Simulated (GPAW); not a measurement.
# A spectrum of GaN on a coarse and a fine mesh

GaN (space group F4̄3m, No. 216), a = 4.507 Å. Two runs with PBE in GPAW differ in the mesh of k-points alone. The plot shows ε₂, with Lorentzian lines of 0.24 eV full width.

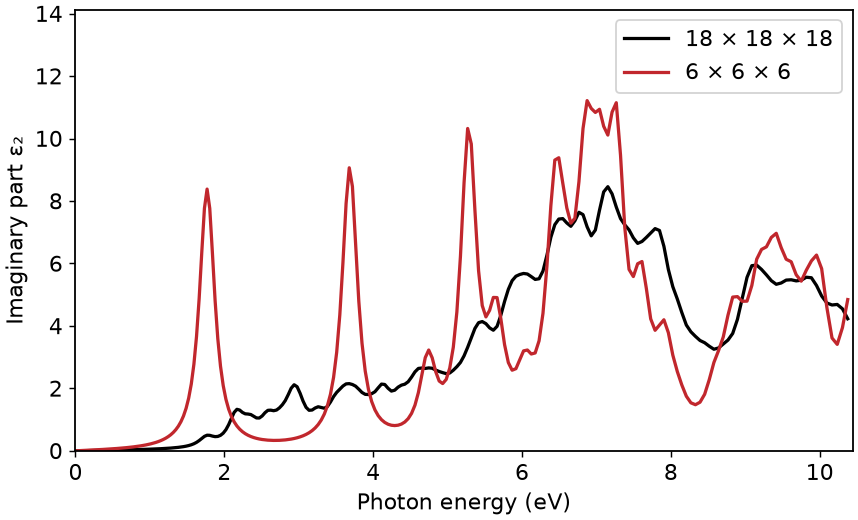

The two curves differ by up to 70 % of the tallest peak. The coarse mesh has peaks at 1.8, 3.7, 5.3 and 6.9 eV where the fine one gives less than two thirds of the height. With few points each transition shows as a line of its own, so such peaks belong largely to the sampling, not to the crystal. The dielectric constant ε∞ changes as well, from 6.65 to 5.64.

Unless a measurement is named, the values are calculated.

Measured cost of this study's runs, whether or not they are used above (GPAW, PBE, GaN, 2 atoms, cutoff 550 eV), all on 1 thread of Arm Neoverse V1, shared host:

| run | k-mesh | local-field cutoff | wall time |
| --- | --- | --- | --- |
| SCF | 9×9×9 | – | 5.7 s |
| states at fixed density | 6×6×6 | – | 5.5 s |
| dielectric function | 6×6×6 | 70 eV | 2.5 s |
| states at fixed density | 18×18×18 | – | 53 s |
| dielectric function | 18×18×18 | 70 eV | 8.4 s |

Each time is that of one step. Some steps read the files of earlier runs, which need not all be listed here.
